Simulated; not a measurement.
# CaMn2As2: the cost of one run

Computed with an electronic-structure code (DFT r²SCAN, scalar-relativistic, plane waves, PAW, unless a step's input says otherwise).

2 further runs of the same task are left out: 2 that didn't finish. Runs told in other sessions of the task aren't counted.

### 1 The system as given

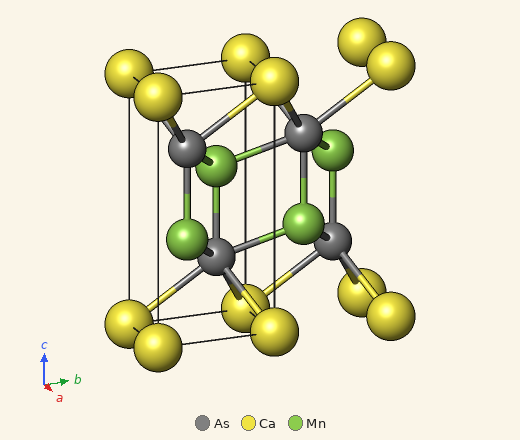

The starting structure, seen slightly off an axis (arsenic grey, calcium yellow, manganese green). 1×2×1 cells are drawn. Atoms on the faces are drawn again on the opposite ones.

Coordinates:

```
As Ca Mn
1.0
     4.22528    0.00000    0.00000
    -2.11264    3.65920    0.00000
     0.00000    0.00000    6.96453
As Ca Mn
2 1 2
Direct
  0.66667 0.33333 0.74164
  0.33333 0.66667 0.25836
  0.00000 0.00000 0.00000
  0.33333 0.66667 0.62021
  0.66667 0.33333 0.37979
```

This cell comes from an earlier session at r²SCAN: 21.536 Å³/atom at 0.01 GPa, on a 8×8×4 mesh. The large moments point both ways and cancel.

The changes: atom 3 (Ca) moved 0.05 Å along y; strain e4 = +0.01, atoms carried along; all atoms moved at random (σ = 0.1 Å), cell strained at random (1 %).

### 2 Atom 3 (Ca) moved 0.05 Å along y

Input file input.yaml:

```yaml
crystal:
  lattice:
    - [4.2252767645, 0.0, 0.0]
    - [-2.1126383822, 3.6591970161, 0.0]
    - [0.0, 0.0, 6.9645297966]
  atoms:
    - { symbol: As, position: [0.6666666667, 0.3333333333, 0.7416379827] }
    - { symbol: As, position: [0.3333333333, 0.6666666667, 0.2583620183] }
    - { symbol: Ca, position: [0.0068321, 0.0136642, -4.0e-10] }
    - { symbol: Mn, position: [0.3333333333, 0.6666666667, 0.6202147556], spin: 4.45 }
    - { symbol: Mn, position: [0.6666666667, 0.3333333333, 0.3797852438], spin: -4.45 }
basis:
  ecutwfc: 500
  ecutrho_ratio: 4
kpoints:
  mp_grid: { grid: [8, 8, 4] }
hamiltonian:
  xc: r2scan
scf:
  occupations: { method: gaussian, width: 0.05 }
output:
  forces: true
  stress: true
  eigenvalues: true
  populations: true
  write_density: true
  write_potential: true
  elf: true
  volumetric_format: npy
magnetization:
  spin_polarized: true
checkpoint:
  read: start.run
  write: ck
  compress: false
  write_wavefunctions: false
  write_every: 100000
```

start.run holds the converged state of the cell before the atoms were moved.

Command:

```console
> dft run input.yaml --threads 4 --pin off --max-ram 7168MiB --backend cpu --events-out ev --progress --plain --runs-dir out
```

What time and memory should one allow on 4 threads of Arm Neoverse V2, shared host?

About 52 s, with a peak of 1.1 GiB.
